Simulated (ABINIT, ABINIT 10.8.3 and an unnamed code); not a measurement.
# Do two plane-wave codes agree on CdH2O2 (P-3m1)?

At matched settings, how closely do two programs agree for CdH2O2 (P-3m1)?

Method: PBEsol and many-body steps on it, plane waves, in ABINIT 10.8.3 and the unnamed code.

**1. The starting structure**

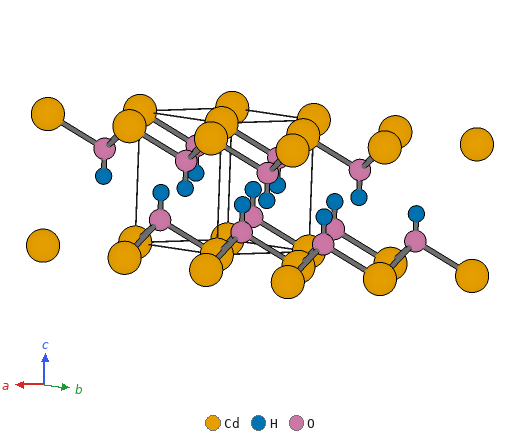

The starting structure, seen from a free direction (cadmium orange, hydrogen blue, oxygen pink). 2×3×1 cells are drawn. Bonds to atoms that aren't drawn are left out. Some periodic images of atoms are drawn too.

The cell and positions are those that the Materials Project relaxed with its own functionals (PBE, PBE+U or r2SCAN), kept fixed.

**2. Empty states on the mesh, 3×3×2 mesh, 105 bands**

This step: ABINIT 10.8.3; DFT, PBEsol, plane waves, norm-conserving pseudopotentials.

The sums over transitions need many empty states on a uniform mesh; this step solves for them.

File run.abi:

```
acell 3*1.0 Angstrom
rprim 
  3.515525964753 0.000000000011 0.000000000000
  -1.757762982386 3.044534793135 0.000000000000
  0.000000000000 0.000000000000 4.642979290000
ntypat 3
znucl 48 1 8
natom 5
typat 1 2 2 3 3
xred 
  0.000000000000 0.000000000000 0.000000000000
  0.666666666667 0.333333333333 0.550960720000
  0.333333333333 0.666666666667 0.449039280000
  0.666666666667 0.333333333333 0.759372000000
  0.333333333333 0.666666666667 0.240628000000
pp_dirpath "pseudos"
pseudos "Cd.upf, H.upf, O.upf"
ecut 47
ngkpt 3 3 2
nshiftk 1
shiftk 0 0 0
kptopt 1
chksymbreak 0
iscf -2
irdden 1
istwfk *1
nband 105
nbdbuf 8
tolwfr 1e-09
nstep 60
prtvol 0
indata_prefix "in"
outdata_prefix "out"
tmpdata_prefix "tmp"
```

Launch:

```console
OMP_NUM_THREADS=1 mpirun -n 4 abinit run.abi > log
```

Numbers of over 12 decimals in the logs are rounded to 6 here.

Log:

```text
.Version 10.8.3 of ABINIT. v10.8.2 released Aug 2026.

 Symmetries : space group P-3 m 1 (#164); Bravais hP (primitive hexag.)
[... echo of the input left out ...]
== DATASET  1 ==================================================================
-   mpi_nproc: 4, omp_nthreads: 1 (-1 if OMP is not activated)

--- !DatasetInfo
iteration_state: {dtset: 1, }
dimensions: {natom: 5, nkpt: 6, mband: 105, nsppol: 1, nspinor: 1, nspden: 1, mpw: 5160, }
cutoff_energies: {ecut:  47.0, pawecutdg:  -1.0, }
[...]
2.61092    2.61092    2.61491    2.63357    2.63357    2.67574    2.67932    2.70924
   2.75071    2.75071    2.77170    2.83069    2.83069    2.83581    2.83581    2.86253
   2.86257
 prteigrs : prtvol=0 or 1, do not print more k-points.

== END DATASET(S) ==============================================================
================================================================================

 -outvars: echo values of variables after computation  --------
            nband         105
             nkpt           6
          spgroup         164
 [... the other variables as echoed above ...]

 Calculation completed.
```

It took 37 s on 4 MPI ranks of Arm Neoverse V2, shared host; peak memory 0.34 GiB; 2.4 min of CPU time.

Numbers from this step:

* gap: 1.704 eV
* k of the valence top: 0, 0, 0.5
* k of the conduction bottom: 0, 0, 0
* least direct gap: 1.983 eV
* k points computed: 6
* lowest point of the top converged band, above the valence top: 71.8089 eV

On this mesh the gap is 1.704 eV.

The density comes from a self-consistent run that is not shown.

**3. Screening, 3×3×2 mesh, 49 bands, screening to 114.3 eV**

The RPA dielectric matrix is built and inverted for each q.

This step: RPA screening on PBEsol, plane waves, norm-conserving pseudopotentials.

run.abi: that of step 2 with these lines changed.

```diff
@@ -23,10 +23,11 @@
 chksymbreak 0
-iscf -2
-irdden 1
 istwfk *1
-nband 105
-nbdbuf 8
-tolwfr 1e-09
-nstep 60
-prtvol 0
+occopt 1
+irdwfk 1
+optdriver 3
+nband 49
+ecuteps 4.2
+inclvkb 2
+awtr 1
+symchi 1
 indata_prefix "in"
```

Log:

```text
.Version 10.8.3 of ABINIT. v10.8.2 released Aug 2026.

 Symmetries : space group P-3 m 1 (#164); Bravais hP (primitive hexag.)
[... echo of the input left out ...]
== DATASET  1 ==================================================================
-   mpi_nproc: 4, omp_nthreads: 1 (-1 if OMP is not activated)

--- !DatasetInfo
iteration_state: {dtset: 1, }
dimensions: {natom: 5, nkpt: 6, mband: 49, nsppol: 1, nspinor: 1, nspden: 1, mpw: 5160, }
cutoff_energies: {ecut:  47.0, pawecutdg:  -1.0, }
electrons: {nelect:   3.40000000E+01, charge:   0.00000000E+00, occopt:   1.00000000E+00, tsmear:   1.00000000E-02, }

 SCREENING: Calculation of the susceptibility and dielectric matrices

 Based on a program developped by R.W. Godby, V. Olevano, G. Onida, and L. Reining.
 Incorporated in ABINIT by V. Olevano, G.-M. Rignanese, and M. Torrent.
.Using double precision arithmetic ; gwpc =  8

[... cell and pseudopotentials left out ...]
--------------------------------------------------------------------------------

 ==== K-mesh for the wavefunctions ====
 Number of points in the irreducible wedge :     6
[... list of points left out ...]
 Together with 12 symmetry operations and time-reversal symmetry
 yields    18 points in the full Brillouin Zone.

 ==== Q-mesh for the screening function ====
 Number of points in the irreducible wedge :     6
[... list of points left out ...]
 Together with 12 symmetry operations and time-reversal symmetry
 yields    18 points in the full Brillouin Zone.

 setmesh: FFT mesh size selected  =    24x   24x   36
          total number of points  =        20736

 vcoul_init : cutoff-mode = AUXILIARY_FUNCTION
 q-points for optical limit:   1
     1)      0.000010    0.000020    0.000030

- screening: taking advantage of time-reversal symmetry
- Maximum band index for partially occupied states nbvw = 17
- Remaining bands to be divided among processors   nbcw = 32
- Number of bands treated by each node ~8

 Number of electrons calculated from density =   34.0000; Expected =   34.0000
 average of density, n =  0.101385
 r_s =    1.3304
 omega_plasma =   30.7145 [eV]

 calculating chi0 at frequencies [eV] :
  1    0.000000E+00    0.000000E+00
  2    0.000000E+00    3.071445E+01

--------------------------------------------------------------------------------
  q-point number  1        q = ( 0.000000, 0.000000, 0.000000) [r.l.u.]
--------------------------------------------------------------------------------
[... chi0 elements left out ...]
 For q-point:  0.000010 0.000020 0.000030
  dielectric constant =   3.9088
  dielectric constant without local fields =   4.1180

  Average fulfillment of the sum rule on Im[epsilon] for q-point    1 :     31.93  [%]
[... wings left out ...]
  q-point number  2        q = ( 0.333333, 0.000000, 0.000000) [r.l.u.]
--------------------------------------------------------------------------------
[... chi0 elements left out ...]
  Average fulfillment of the sum rule on Im[epsilon] for q-point    2 :     40.91  [%]

 [... 4 further q-points ...]
```

Wall time 6.3 s (4 MPI ranks); peak memory 0.65 GiB.

Numbers from this step:

```yaml
eps_infinity_with_local_fields_on_this_mesh_along_the_program_s_q_direction: 3.909
the_same_without_local_fields: 4.118
plasma_frequency: 30.71 eV
plane_waves_in_the_screening_matrix: 135
```

Local fields lower ε∞ by 5 %. On a Γ-centred mesh this coarse the value itself is usually too large, while a short band sum pulls it down.

**4. ABINIT, norm-conserving, Godby-Needs plasmon pole**

The self-energy is evaluated for the states that the input lists, and the levels follow from it, in one-shot runs by the linearised quasiparticle equation.

This step: G0W0 on PBEsol, plane waves, norm-conserving pseudopotentials.

run.abi: that of step 3 with these lines changed.

```diff
@@ -26,8 +26,17 @@
 irdwfk 1
-optdriver 3
+optdriver 4
 nband 49
+gwcalctyp 0
+ecutsigx 47
+symsigma 1
+nkptgw 2
+kptgw 
+  0.0000000000 0.0000000000 0.5000000000
+  0.0000000000 0.0000000000 0.0000000000
+bdgw 
+  16 19
+  16 19
 ecuteps 4.2
-inclvkb 2
-awtr 1
-symchi 1
+irdscr 1
+ppmodel 1
 indata_prefix "in"
```

Log:

```text
.Version 10.8.3 of ABINIT. v10.8.2 released Aug 2026.

 Symmetries : space group P-3 m 1 (#164); Bravais hP (primitive hexag.)
[... echo of the input left out ...]
== DATASET  1 ==================================================================
-   mpi_nproc: 4, omp_nthreads: 1 (-1 if OMP is not activated)

--- !DatasetInfo
iteration_state: {dtset: 1, }
dimensions: {natom: 5, nkpt: 6, mband: 49, nsppol: 1, nspinor: 1, nspden: 1, mpw: 5160, }
cutoff_energies: {ecut:  47.0, pawecutdg:  -1.0, }
electrons: {nelect:   3.40000000E+01, charge:   0.00000000E+00, occopt:   1.00000000E+00, tsmear:   1.00000000E-02, }

 SIGMA: Calculation of the GW corrections

 Based on a program developped by R.W. Godby, V. Olevano, G. Onida, and L. Reining.
 Incorporated in ABINIT by V. Olevano, G.-M. Rignanese, and M. Torrent.
.Using double precision arithmetic ; gwpc =  8

[... cell and pseudopotentials left out ...]
--------------------------------------------------------------------------------

 ==== K-mesh for the wavefunctions ====
 Number of points in the irreducible wedge :     6
[... list of points left out ...]
 Together with 12 symmetry operations and time-reversal symmetry
 yields    18 points in the full Brillouin Zone.

 ==== Q-mesh for screening function ====
 Number of points in the irreducible wedge :     6
[... list of points left out ...]
 Together with 12 symmetry operations and time-reversal symmetry
 yields    18 points in the full Brillouin Zone.

 vcoul_init : cutoff-mode = AUXILIARY_FUNCTION
 q-points for optical limit:   1
     1)      0.000010    0.000020    0.000030
 setmesh: FFT mesh size selected  =    36x   36x   60
          total number of points  =        77760

 Number of electrons calculated from density =   34.0000; Expected =   34.0000
 average of density, n =  0.101385
 r_s =    1.3304
 omega_plasma =   30.7145 [eV]

 === KS Band Gaps ===
  >>>> For spin  1
   Minimum direct gap =   1.9829 [eV], located at k-point      :   0.0000  0.0000  0.0000
   Fundamental gap    =   1.7039 [eV], Top of valence bands at :   0.0000  0.0000  0.5000
                                       Bottom of conduction at :   0.0000  0.0000  0.0000
 SIGMA fundamental parameters:
 PLASMON POLE MODEL  1
 number of plane-waves for SigmaX                 5133
 number of plane-waves for SigmaC and W            135
 number of plane-waves for wavefunctions          5133
 number of bands                                    49
 number of independent spin polarizations            1
 number of spinorial components                      1
 number of k-points in IBZ                           6
 number of q-points in IBZ                           6
 number of symmetry operations                      12
 number of k-points in BZ                           18
 number of q-points in BZ                           18
 number of frequencies for dSigma/dE                 9
 frequency step for dSigma/dE [eV]                0.25
 number of omega for Sigma on real axis              0
 max omega for Sigma on real axis  [eV]           0.00
 zcut for avoiding poles [eV]                     0.10

 EPSILON^-1 parameters (SCR file):
 dimension of the eps^-1 matrix on file            135
 dimension of the eps^-1 matrix used               135
 number of plane-waves for wavefunctions          5133
 number of bands                                    49
 number of q-points in IBZ                           6
 number of frequencies                               2
 number of real frequencies                          1
 number of imag frequencies                          1

 matrix elements of self-energy operator (all in [eV])

 Perturbative Calculation

--- !SelfEnergy_ee
iteration_state: {dtset: 1, }
kpoint     : [   0.000,    0.000,    0.500, ]
spin       : 1
KS_gap     :    4.351
QP_gap     :    6.048
Delta_QP_KS:    1.697
data: !SigmaeeData |
     Band     E0 <VxcDFT>   SigX SigC(E0)      Z dSigC/dE  Sig(E)    E-E0       E
       16   3.042 -21.600 -27.187   4.959   0.793  -0.262 -22.098  -0.498   2.544
       17   3.042 -21.600 -27.187   4.959   0.793  -0.262 -22.098  -0.498   2.544
       18   7.393 -10.891  -6.212  -3.265   0.849  -0.178  -9.692   1.199   8.592
       19   7.401 -15.175 -10.155  -2.955   0.835  -0.198 -13.451   1.724   9.125

--- !SelfEnergy_ee
iteration_state: {dtset: 1, }
kpoint     : [   0.000,    0.000,    0.000, ]
spin       : 1
KS_gap     :    1.983
QP_gap     :    3.719
Delta_QP_KS:    1.736
data: !SigmaeeData |
     Band     E0 <VxcDFT>   SigX SigC(E0)      Z dSigC/dE  Sig(E)    E-E0       E
       16   2.763 -21.231 -26.899   4.954   0.792  -0.262 -21.796  -0.565   2.197
       17   2.763 -21.231 -26.899   4.954   0.792  -0.262 -21.796  -0.565   2.197
       18   4.745 -12.230  -7.885  -2.963   0.847  -0.181 -11.060   1.171   5.916
       19   9.234  -9.581  -4.726  -3.411   0.856  -0.169  -8.345   1.236  10.470

== END DATASET(S) ==============================================================
================================================================================

 -outvars: echo values of variables after computation  --------
           etotal      0.0000000000E+00
            nband          49
             nkpt           6
          spgroup         164
 [... the other variables as echoed above ...]

 Calculation completed.
```

Elapsed: 3 s, on 4 MPI ranks; peak memory 0.16 GiB; 12 s of CPU time.

This step gave:

```yaml
g0w0_gap_on_the_points_computed: 3.372 eV
starting_gap_on_the_mesh: 1.704 eV
k_of_the_valence_top: 0, 0, 0.5
k_of_the_conduction_bottom: 0, 0, 0
z_at_the_valence_top: 0.793
z_at_the_conduction_bottom: 0.847
least_direct_g0w0_gap_on_the_computed_points: 3.719 eV
```

The gap on the mesh goes from 1.70 eV to 3.37 eV, a correction of +1.67 eV.

**5. Screening, 3×3×2 mesh, 49 bands, screening to 114.3 eV**

This step: RPA screening on PBEsol, plane waves, norm-conserving pseudopotentials.

run.abi: that of step 4 with these lines changed.

```diff
@@ -26,17 +26,14 @@
 irdwfk 1
-optdriver 4
+optdriver 3
 nband 49
-gwcalctyp 0
-ecutsigx 47
-symsigma 1
-nkptgw 2
-kptgw 
-  0.0000000000 0.0000000000 0.5000000000
-  0.0000000000 0.0000000000 0.0000000000
-bdgw 
-  16 19
-  16 19
 ecuteps 4.2
-irdscr 1
-ppmodel 1
+inclvkb 2
+awtr 1
+symchi 1
+gwcalctyp 2
+nfreqre 16
+freqremax 40 eV
+nfreqim 8
+spmeth 1
+nomegasf 120
 indata_prefix "in"
```

Log:

```text
.Version 10.8.3 of ABINIT. v10.8.2 released Aug 2026.

 Symmetries : space group P-3 m 1 (#164); Bravais hP (primitive hexag.)
[... echo of the input left out ...]
== DATASET  1 ==================================================================
-   mpi_nproc: 4, omp_nthreads: 1 (-1 if OMP is not activated)

--- !DatasetInfo
iteration_state: {dtset: 1, }
dimensions: {natom: 5, nkpt: 6, mband: 49, nsppol: 1, nspinor: 1, nspden: 1, mpw: 5160, }
cutoff_energies: {ecut:  47.0, pawecutdg:  -1.0, }
electrons: {nelect:   3.40000000E+01, charge:   0.00000000E+00, occopt:   1.00000000E+00, tsmear:   1.00000000E-02, }

 SCREENING: Calculation of the susceptibility and dielectric matrices

 Based on a program developped by R.W. Godby, V. Olevano, G. Onida, and L. Reining.
 Incorporated in ABINIT by V. Olevano, G.-M. Rignanese, and M. Torrent.
.Using double precision arithmetic ; gwpc =  8

[... cell and pseudopotentials left out ...]
--------------------------------------------------------------------------------

 ==== K-mesh for the wavefunctions ====
 Number of points in the irreducible wedge :     6
[... list of points left out ...]
 Together with 12 symmetry operations and time-reversal symmetry
 yields    18 points in the full Brillouin Zone.

 ==== Q-mesh for the screening function ====
 Number of points in the irreducible wedge :     6
[... list of points left out ...]
 Together with 12 symmetry operations and time-reversal symmetry
 yields    18 points in the full Brillouin Zone.

 setmesh: FFT mesh size selected  =    24x   24x   36
          total number of points  =        20736

 vcoul_init : cutoff-mode = AUXILIARY_FUNCTION
 q-points for optical limit:   1
     1)      0.000010    0.000020    0.000030

- screening: taking advantage of time-reversal symmetry
- Maximum band index for partially occupied states nbvw = 17
- Remaining bands to be divided among processors   nbcw = 32
- Number of bands treated by each node ~8

 Number of electrons calculated from density =   34.0000; Expected =   34.0000
 average of density, n =  0.101385
 r_s =    1.3304
 omega_plasma =   30.7145 [eV]

 calculating chi0 at frequencies [eV] :
  1    0.000000E+00    0.000000E+00
  2    2.666667E+00    0.000000E+00
  3    5.333333E+00    0.000000E+00
[...]
23    0.000000E+00    7.822436E+01
 24    0.000000E+00    1.101408E+02

--------------------------------------------------------------------------------
  q-point number  1        q = ( 0.000000, 0.000000, 0.000000) [r.l.u.]
--------------------------------------------------------------------------------
[... chi0 elements left out ...]
  [... further frequencies ...]

 No. of calculated frequencies >  15, stop printing
 For q-point:  0.000010 0.000020 0.000030
  dielectric constant =   3.9966
  dielectric constant without local fields =   4.2110

  Average fulfillment of the sum rule on Im[epsilon] for q-point    1 :     31.92  [%]
[... wings left out ...]
  q-point number  2        q = ( 0.333333, 0.000000, 0.000000) [r.l.u.]
--------------------------------------------------------------------------------
[... chi0 elements left out ...]
  [... further frequencies ...]

 No. of calculated frequencies >  15, stop printing
  Average fulfillment of the sum rule on Im[epsilon] for q-point    2 :     40.91  [%]

 [... 4 further q-points ...]
```

The job ended after 7.3 s (4 MPI ranks; peak memory 0.76 GiB).

This step gave:

| Quantity | Value |
| --- | --- |
| ε∞ with local fields, on this mesh, along the program's q direction | 3.997 |
| the same without local fields | 4.211 |
| plasma frequency | 30.71 eV |
| plane waves in the screening matrix | 135 |

(Continued in part 2 of 3.)

[Paths, hosts, dates, memory and timing lines, banners, echoed tables and standing remarks are left out of the program output.]

[Logs are printed without paths, hosts, clocks, repeated set-up lines and the standing remarks that a program may print on its own settings, such as how far it seeks lower states.]

[Runs of the session that timed out or met a known fault of the program may be left out.]

[Hosts, paths, dates, database ids (printed as entryN), source tags and the programs' standing remarks are cut or masked in the printed files.]

[G0W0 gaps are taken among the corrected bands and points alone; a level outside them can change the order at an edge.]

[Where the unnamed code stands beside ABINIT at settings called matched, ABINIT's density can come from a denser mesh and the files from another edition; pairs whose starting gaps differed by over 0.03 eV were left out, so agreement reads better than it is.]
